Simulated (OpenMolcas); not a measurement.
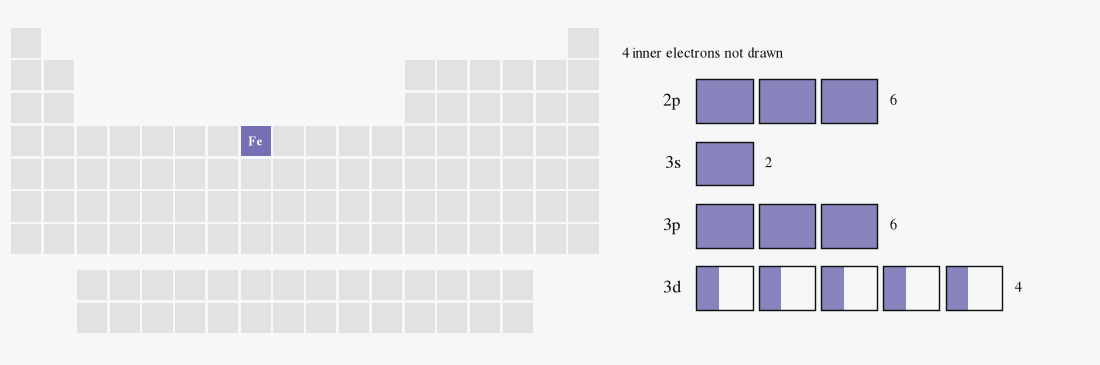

Fig. 1: Left, the place of iron in the periodic table; right, the outer shells of the leading configuration of the lowest level: a box for each of the 2l + 1 orbitals, shaded by the share of the shell that is filled, with the electron count at the right.

Run report: Fe⁴⁺, multiconfigurational calculation (part 1 of 2)

Fe⁴⁺, among 6 point charges of −2.2 e at 1.65 Å, tetragonal octahedron (D4h), axial distortion 1.14, whose field is part of the energies. Computed at this level: state-averaged CASSCF, active space 4 electrons in the shell 3d, basis ANO-RCC-VDZP, DKH2 scalar Hamiltonian, spin-orbit coupling by RASSI with atomic mean-field integrals (OpenMolcas).

## The input
```
&GATEWAY
Coord
1

Fe 0.0 0.0 0.0
Basis=ANO-RCC-VDZP
Group=XYZ
NoMove
AngMom=0.0 0.0 0.0
AMFI
XField
3 Angstrom 0
1.650000 0.000000 0.000000 -2.200000
0.000000 1.650000 0.000000 -2.200000
0.000000 0.000000 1.881000 -2.200000
&SEWARD
&RASSCF
FileOrb=start.orb
Symmetry=1
Spin=5
nActEl=4 0 0
Inactive=3 6
Ras2=5 0
CIRoot=5 5 1
SDav=5
CIMx=300
Iter=120 100
PrWF=0.3
OrbListing=Nothing
MaxOrb=0
>>> COPY $Project.JobIph JOB001
&RASSCF
FileOrb=start.orb
Symmetry=1
Spin=3
nActEl=4 0 0
Inactive=3 6
Ras2=5 0
CIRoot=45 45 1
SDav=45
CIMx=300
Iter=120 100
PrWF=0.3
OrbListing=Nothing
MaxOrb=0
>>> COPY $Project.JobIph JOB002
&RASSCF
FileOrb=start.orb
Symmetry=1
Spin=1
nActEl=4 0 0
Inactive=3 6
Ras2=5 0
CIRoot=50 50 1
SDav=50
CIMx=300
Iter=120 100
PrWF=0.3
OrbListing=Nothing
MaxOrb=0
>>> COPY $Project.JobIph JOB003
&RASSI
NrOfJobIphs=3 5 45 50
1 2 3 4 5
1 2 3 4 5 6 7 8 9 10 11 12 13 14 15 16 17 18 19 20 21 22 23 24 25 26 27
28 29 30 31 32 33 34 35 36 37 38 39 40 41 42 43 44 45
1 2 3 4 5 6 7 8 9 10 11 12 13 14 15 16 17 18 19 20 21 22 23 24 25 26 27
28 29 30 31 32 33 34 35 36 37 38 39 40 41 42 43 44 45 46 47 48 49 50
IphNames
JOB001
JOB002
JOB003
EJob
SpinOrbit
DIPRint=1.0
SOCoupling=1000.0
Subsets=2
Property=9
'ANGMOM' 1 'ANGMOM' 2 'ANGMOM' 3 'MLTPL  1' 1 'MLTPL  1' 2 'MLTPL  1' 3
'AMFI' 1 'AMFI' 2 'AMFI' 3
SOProperty=3
'ANGMOM' 1 'ANGMOM' 2 'ANGMOM' 3
```

The file start.orb holds starting orbitals from an earlier step. A driver script formed the levels outside the program, from RASSI's spin-orbit matrix and the active-space energies, averaged over the components of each term or state.

Hardware: 1 CPU thread, shared host.

Launched with:
```bash
OMP_NUM_THREADS=1 MOLCAS_MEM=1689 MOLCAS_PROJECT=a pymolcas a.inp > a.log  # once for each step of the input, in one work folder
```

## The program's output (extracts)
```
--- SEWARD ---
Basis set label: FE.ANO-RCC...5S4P2D1F.

      Electronic valence basis set:
      ------------------
      Associated Effective Charge  26.000000 au
      Associated Actual Charge     26.000000 au
      Nuclear Model: Point charge

      Shell  nPrim  nBasis  Cartesian Spherical Contaminant
         s      21       5        X
         p      15       4        X
         d      10       2                 X
         f       6       1                 X
                  Relativistic Douglas-Kroll-Hess integrals:
                    - DKH order of Hamiltonian: 2
                    - DKH order of Properties : 0
                  Atomic mean-field integrals
--- RASSCF ---
Wave function specifications:
      -----------------------------

      Number of closed shell electrons          18
      Number of electrons in active shells       4
      Max number of holes in RAS1 space          0
      Max nr of electrons in RAS3 space          0
      Number of inactive orbitals                9
      Number of active orbitals                  5
      Number of secondary orbitals              20
      Spin quantum number                      2.0
      State symmetry                             1
Orbital specifications:
      -----------------------

      Symmetry species                           1   2
                                                ag  au
      Frozen orbitals                            0   0
      Inactive orbitals                          3   6
      Active orbitals                            5   0
      RAS1 orbitals                              0   0
      RAS2 orbitals                              5   0
      RAS3 orbitals                              0   0
      Secondary orbitals                         7  13
      Deleted orbitals                           0   0
      Number of basis functions                 15  19
      Number of CSFs                             5
      Number of root(s) required                 5
      Iter CI   SX   CI       RASSCF       Energy    max ROT     max BLB   max BLB  Level Ln srch  Step   QN
          iter iter root      energy       change     param      element    value   shift minimum  type update
 Nr of preliminary CI iterations:   1
      Total energies have been shifted. Add                -1000.00 au
        1   1    8    0  -283.17733004    0.00E+00   2.38E-01*   4  10 2 -6.62E-01*  0.20   0.00    SX    NO
        2   1    8    0  -283.73107723   -5.54E-01*  1.94E-02    6  12 2  2.15E-01*  0.54   0.00    SX    NO
        3   1    7    0  -283.74478414   -1.37E-02* -8.73E-03    8  15 1  1.47E-02*  0.49   0.00    SX    NO
        4   1    7    0  -283.74536976   -5.86E-04* -8.54E-04    6  12 2  9.47E-03*  0.51   0.00    SX    NO
        5   1    6    0  -283.74539645   -2.67E-05* -4.70E-04    6  12 2  6.14E-04*  0.50   1.07    QN   YES
        6   1    4    0  -283.74539777   -1.32E-06* -1.33E-05    6   9 2 -5.45E-05   0.50   1.01    QN   YES
        7   1    3    0  -283.74539777   -1.95E-09   3.24E-06    6   9 2 -1.16E-05   0.50   1.23    QN   YES
      Convergence after  7 iterations
        8   1    3    0  -283.74539777   -8.14E-11   3.24E-06    5  11 2 -2.05E-07   0.50   1.23    QN   YES
      Natural orbitals and occupation numbers for root  1
      sym 1:   1.000000   1.000000   1.000000   1.000000   0.000000
      Natural orbitals and occupation numbers for root  2
      sym 1:   0.000000   1.000000   1.000000   1.000000   1.000000
      Natural orbitals and occupation numbers for root  3
      sym 1:  -0.000000   1.000000   1.000000   1.000000   1.000000
::    RASSCF root number  1 Total energy:  -1283.77294601
::    RASSCF root number  2 Total energy:  -1283.74707384
::    RASSCF root number  3 Total energy:  -1283.74443411
::    RASSCF root number  4 Total energy:  -1283.73126745
::    RASSCF root number  5 Total energy:  -1283.73126745
--- RASSCF ---
Wave function specifications:
      -----------------------------

      Number of closed shell electrons          18
      Number of electrons in active shells       4
      Max number of holes in RAS1 space          0
      Max nr of electrons in RAS3 space          0
      Number of inactive orbitals                9
      Number of active orbitals                  5
      Number of secondary orbitals              20
      Spin quantum number                      1.0
      State symmetry                             1
Orbital specifications:
      -----------------------

      Symmetry species                           1   2
                                                ag  au
      Frozen orbitals                            0   0
      Inactive orbitals                          3   6
      Active orbitals                            5   0
      RAS1 orbitals                              0   0
      RAS2 orbitals                              5   0
      RAS3 orbitals                              0   0
      Secondary orbitals                         7  13
      Deleted orbitals                           0   0
      Number of basis functions                 15  19
      Number of CSFs                            45
      Number of root(s) required                45
      Iter CI   SX   CI       RASSCF       Energy    max ROT     max BLB   max BLB  Level Ln srch  Step   QN
          iter iter root      energy       change     param      element    value   shift minimum  type update
 Nr of preliminary CI iterations:   1
      Total energies have been shifted. Add                -1000.00 au
        1   1    6    0  -283.55838476    0.00E+00  -1.24E-02    7  14 1 -1.73E-02*  0.48   0.00    SX    NO
        2   1    7    0  -283.55937783   -9.93E-04* -1.05E-03    5  11 2 -1.16E-02*  0.47   0.00    SX    NO
        3   1    6    0  -283.55942425   -4.64E-05* -5.89E-04    7  14 1 -8.21E-04*  0.47   0.00    SX    NO
        4   1    6    0  -283.55942660   -2.35E-06* -7.49E-05    6  10 2 -5.51E-04*  0.47   0.00    SX    NO
        5   1    5    0  -283.55942672   -1.24E-07* -3.61E-05    7  14 1 -4.07E-05   0.47   1.10    QN   YES
        6   1    4    0  -283.55942673   -7.27E-09  -3.64E-06    4  12 2  2.99E-06   0.47   1.00    QN   YES
      Convergence after  6 iterations
        7   1    4    0  -283.55942673   -2.09E-11  -3.64E-06    4  12 2  9.76E-07   0.47   1.00    QN   YES
      Natural orbitals and occupation numbers for root  1
      sym 1:   0.982262   1.016616   0.240803   0.064732   1.695586
      Natural orbitals and occupation numbers for root  2
      sym 1:   0.982262   0.064732   1.695586   0.240803   1.016616
      Natural orbitals and occupation numbers for root  3
      sym 1:   1.355372   0.615138   0.993920   0.041651   0.993920
::    RASSCF root number  1 Total energy:  -1283.65261804
::    RASSCF root number  2 Total energy:  -1283.65261804
::    RASSCF root number  3 Total energy:  -1283.64701963
::    RASSCF root number  4 Total energy:  -1283.64453145
::    RASSCF root number  5 Total energy:  -1283.63432887
::    RASSCF root number  6 Total energy:  -1283.63061823
::    RASSCF root number  7 Total energy:  -1283.63061823
::    RASSCF root number  8 Total energy:  -1283.63040013
::    RASSCF root number  9 Total energy:  -1283.62573660
::    RASSCF root number 10 Total energy:  -1283.62573660
::    RASSCF root number 11 Total energy:  -1283.62435460
::    RASSCF root number 12 Total energy:  -1283.61746297
::    RASSCF root number 13 Total energy:  -1283.61704665
::    RASSCF root number 14 Total energy:  -1283.61256712
::    RASSCF root number 15 Total energy:  -1283.61061946
::    RASSCF root number 16 Total energy:  -1283.61061946
::    RASSCF root number 17 Total energy:  -1283.60491903
::    RASSCF root number 18 Total energy:  -1283.60078248
::    RASSCF root number 19 Total energy:  -1283.60078248
::    RASSCF root number 20 Total energy:  -1283.59685235
::    RASSCF root number 21 Total energy:  -1283.59685235
::    RASSCF root number 22 Total energy:  -1283.59660043
::    RASSCF root number 23 Total energy:  -1283.59274228
::    RASSCF root number 24 Total energy:  -1283.58992188
::    RASSCF root number 25 Total energy:  -1283.58555518
::    RASSCF root number 26 Total energy:  -1283.58555518
::    RASSCF root number 27 Total energy:  -1283.58224750
::    RASSCF root number 28 Total energy:  -1283.57618466
::    RASSCF root number 29 Total energy:  -1283.57094802
::    RASSCF root number 30 Total energy:  -1283.57094802
--- RASSCF ---
Wave function specifications:
      -----------------------------

      Number of closed shell electrons          18
      Number of electrons in active shells       4
      Max number of holes in RAS1 space          0
      Max nr of electrons in RAS3 space          0
      Number of inactive orbitals                9
      Number of active orbitals                  5
      Number of secondary orbitals              20
      Spin quantum number                      0.0
      State symmetry                             1
Orbital specifications:
      -----------------------

      Symmetry species                           1   2
                                                ag  au
      Frozen orbitals                            0   0
      Inactive orbitals                          3   6
      Active orbitals                            5   0
      RAS1 orbitals                              0   0
      RAS2 orbitals                              5   0
      RAS3 orbitals                              0   0
      Secondary orbitals                         7  13
      Deleted orbitals                           0   0
      Number of basis functions                 15  19
      Number of CSFs                            50
      Number of root(s) required                50
      Iter CI   SX   CI       RASSCF       Energy    max ROT     max BLB   max BLB  Level Ln srch  Step   QN
          iter iter root      energy       change     param      element    value   shift minimum  type update
 Nr of preliminary CI iterations:   1
      Total energies have been shifted. Add                -1000.00 au
        1   1    6    0  -283.46697140    0.00E+00   4.95E-03    4  11 1 -6.97E-03*  0.47   0.00    SX    NO
        2   1    7    0  -283.46723013   -2.59E-04*  5.42E-04    4  12 2 -5.99E-03*  0.46   0.00    SX    NO
        3   1    6    0  -283.46724285   -1.27E-05*  2.55E-04    1  12 2 -3.84E-04*  0.46   0.00    SX    NO
        4   1    6    0  -283.46724354   -6.93E-07*  9.00E-05    5  11 2 -2.85E-04*  0.46   0.00    SX    NO
        5   1    5    0  -283.46724358   -4.36E-08*  5.14E-05    4  11 1 -1.81E-05   0.46   1.16    QN   YES
        6   1    5    0  -283.46724359   -3.85E-09   8.44E-06    4  12 2  6.74E-06   0.46   1.04    QN   YES
      Convergence after  6 iterations
        7   1    5    0  -283.46724359   -8.55E-11   8.44E-06    4  12 2  2.48E-06   0.46   1.04    QN   YES
      Natural orbitals and occupation numbers for root  1
      sym 1:   1.393417   0.338788   1.393417   0.158568   0.715809
      Natural orbitals and occupation numbers for root  2
      sym 1:   0.949837   0.259819   1.666310   0.084116   1.039918
      Natural orbitals and occupation numbers for root  3
      sym 1:   1.039918   1.666310   0.949837   0.084116   0.259819
::    RASSCF root number  1 Total energy:  -1283.59378623
::    RASSCF root number  2 Total energy:  -1283.59341417
::    RASSCF root number  3 Total energy:  -1283.59341417
::    RASSCF root number  4 Total energy:  -1283.58882174
::    RASSCF root number  5 Total energy:  -1283.58084967
::    RASSCF root number  6 Total energy:  -1283.57535327
::    RASSCF root number  7 Total energy:  -1283.57535327
::    RASSCF root number  8 Total energy:  -1283.57319769
::    RASSCF root number  9 Total energy:  -1283.57001606
::    RASSCF root number 10 Total energy:  -1283.56726904
::    RASSCF root number 11 Total energy:  -1283.56624421
::    RASSCF root number 12 Total energy:  -1283.56624421
::    RASSCF root number 13 Total energy:  -1283.56556206
::    RASSCF root number 14 Total energy:  -1283.55485085
::    RASSCF root number 15 Total energy:  -1283.55412815
::    RASSCF root number 16 Total energy:  -1283.54981501
::    RASSCF root number 17 Total energy:  -1283.54981501
::    RASSCF root number 18 Total energy:  -1283.54520484
::    RASSCF root number 19 Total energy:  -1283.54017836
::    RASSCF root number 20 Total energy:  -1283.53206763
::    RASSCF root number 21 Total energy:  -1283.52808450
::    RASSCF root number 22 Total energy:  -1283.52808450
::    RASSCF root number 23 Total energy:  -1283.51954003
::    RASSCF root number 24 Total energy:  -1283.51355355
::    RASSCF root number 25 Total energy:  -1283.50082523
::    RASSCF root number 26 Total energy:  -1283.50045774
::    RASSCF root number 27 Total energy:  -1283.50045774
::    RASSCF root number 28 Total energy:  -1283.50016507
::    RASSCF root number 29 Total energy:  -1283.48158653
::    RASSCF root number 30 Total energy:  -1283.47991488
```

(Continued in part 2.) Outcome of the run: converged.

Cost: the OpenMolcas run behind this took 33 s on one thread (processor not recorded).
